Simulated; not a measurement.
# AlP: how pressure changes the gap

AlP, cubic, space group F4̄3m (No. 216), a = 5.451 Å. The cell was relaxed at a row of set volumes; bands by the unnamed code with LDA.

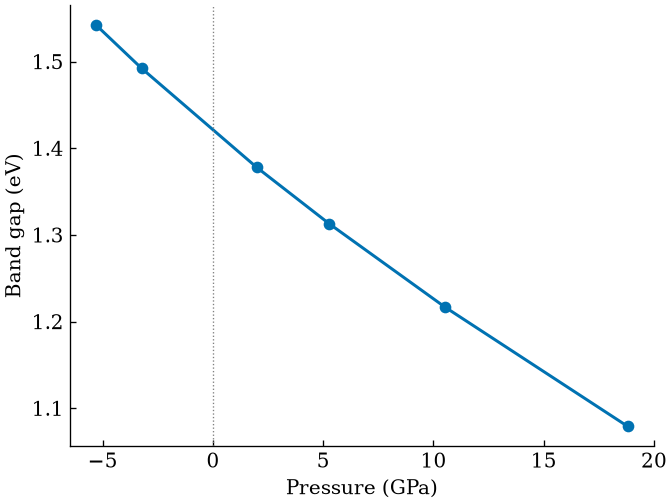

Near zero pressure the gap narrows by about 22 meV/GPa. At 18.8 GPa it has come to 1.08 eV. Negative pressure stands for a crystal that is stretched. The gap itself is probably too small, as LDA gaps mostly are.

Unless a measurement is named, the values are calculated.

Measured cost of this study's runs, whether or not they are used above (unnamed code, LDA, AlP, 2 atoms, cutoff 420 eV), all on 4 threads of Arm Neoverse V2, shared host:

| run | k-mesh | dense mesh | runs | wall time |
| --- | --- | --- | --- | --- |
| SCF | 6×6×6 | – | 1 | 0.3 s |
| SCF | 8×8×8 | – | 7 | 0.34 to 0.46 s each |
| SCF, dense-mesh levels and bands, from a saved state | 8×8×8 | 14×14×14 | 1 | 1.3 s |
| SCF and states at listed k-points, from a saved state | 8×8×8 | – | 6 | 0.87 to 1.4 s each |
| SCF, dense-mesh levels and bands, from a saved state | 8×8×8 | 16×16×16 | 5 | 1.2 to 1.5 s each |
